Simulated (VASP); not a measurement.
# The band structure of MoS₂

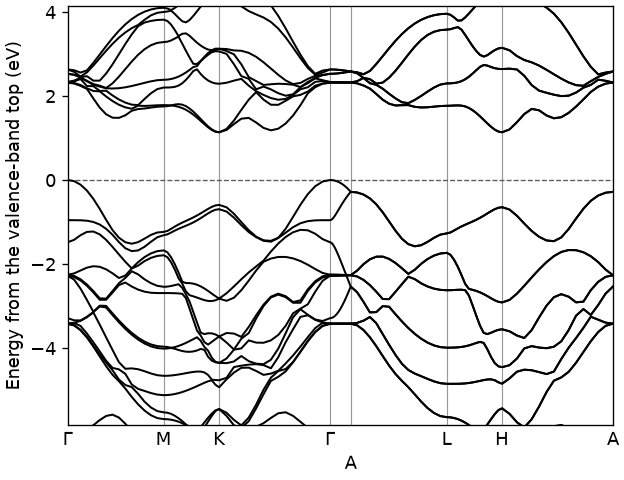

MoS₂ in the hexagonal space group P6₃/mmc, a = 3.183 Å and c = 12.792 Å. The bands below were computed with r²SCAN in VASP (8 × 8 × 2 k-points). Zero is the top of the valence band.

On the lines shown, the highest filled state is at Γ, the lowest empty one at K and H. The gap between them is 1.14 eV and indirect; the smallest vertical gap is 1.73 eV, at K. The run leaves out spin–orbit coupling, which splits some of these bands by up to a few tenths of an eV.

| point | highest filled (eV) | lowest empty (eV) | difference (eV) |
| --- | --- | --- | --- |
| Γ | 0.00 | 2.32 | 2.32 |
| M | −1.24 | 1.75 | 2.99 |
| K | −0.59 | 1.14 | 1.73 |
| A | −0.28 | 2.32 | 2.60 |
| L | −1.27 | 1.77 | 3.04 |
| H | −0.65 | 1.14 | 1.78 |

Cost of the run (VASP, SCF and bands, r2SCAN, MoS2, 6 atoms, k-mesh 8×8×2, cutoff 400 eV): 5.7 min of wall time on 4 MPI ranks of AMD EPYC 7R43 (Zen 3), shared host.
